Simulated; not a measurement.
System: Pt (slab), 12 atoms in the cell.

```cif
data_structure
_symmetry_space_group_name_H-M 'P 1'
_symmetry_Int_Tables_number 1
_cell_length_a 5.6802
_cell_length_b 5.6802
_cell_length_c 30.7430
_cell_angle_alpha 90.000
_cell_angle_beta 90.000
_cell_angle_gamma 120.000
_cell_volume 859.03
loop_
_atom_site_label
_atom_site_type_symbol
_atom_site_fract_x
_atom_site_fract_y
_atom_site_fract_z
_atom_site_occupancy
Pt1 Pt 0.99999 0.66668 0.60481 1
Pt2 Pt 0.49744 0.66627 0.60240 1
Pt3 Pt 0.00039 0.16453 0.60240 1
Pt4 Pt 0.50214 0.16923 0.60240 1
Pt5 Pt 0.83265 0.83452 0.67805 1
Pt6 Pt 0.33512 0.83401 0.67805 1
Pt7 Pt 0.83215 0.33155 0.67805 1
Pt8 Pt 0.33331 0.33336 0.67742 1
Pt9 Pt 0.66662 0.00005 0.75233 1
Pt10 Pt 0.16755 0.00047 0.75220 1
Pt11 Pt 0.66620 0.50056 0.75220 1
Pt12 Pt 0.16611 0.49912 0.75220 1
```

DFT PBE, scalar-relativistic, plane waves, PAW, no spin polarisation, 6×6×1 k mesh, 420 eV cutoff, Gaussian smearing of 0.1 eV.

What does the potential across the slab give for the work function?

The work function is 5.77 eV, the same on both faces. The two vacuum levels agree, so the slab has no net dipole along its normal. The outermost atoms are 4.6 Å apart, which leaves 26.1 Å of vacuum in a cell 30.7 Å high.

Spin-orbit coupling is left out, which matters for Pt.

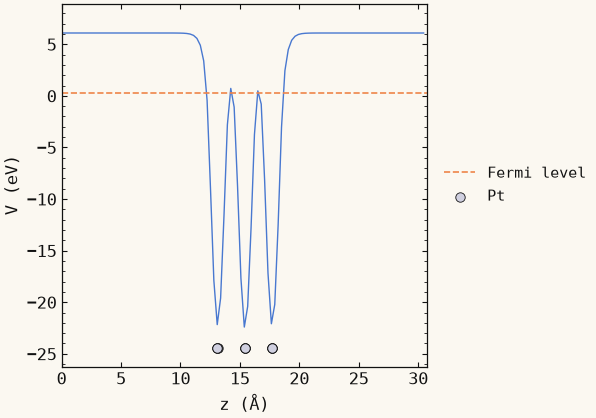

Plane-averaged electrostatic potential energy of an electron across the slab; circles at the bottom mark the heights of the atoms.

Timing: the PBE single point behind this (12 atoms in its input) took 26 s on 8 threads of Intel Xeon 6975P-C (Granite Rapids), with a peak memory of 4.5 GiB. Command: `dft run input.yaml --threads 8 --pin off --max-ram 20480MiB --backend cpu --events-out ev --progress --plain --runs-dir out`. The host was shared, so the time is rough. The program was a development build.
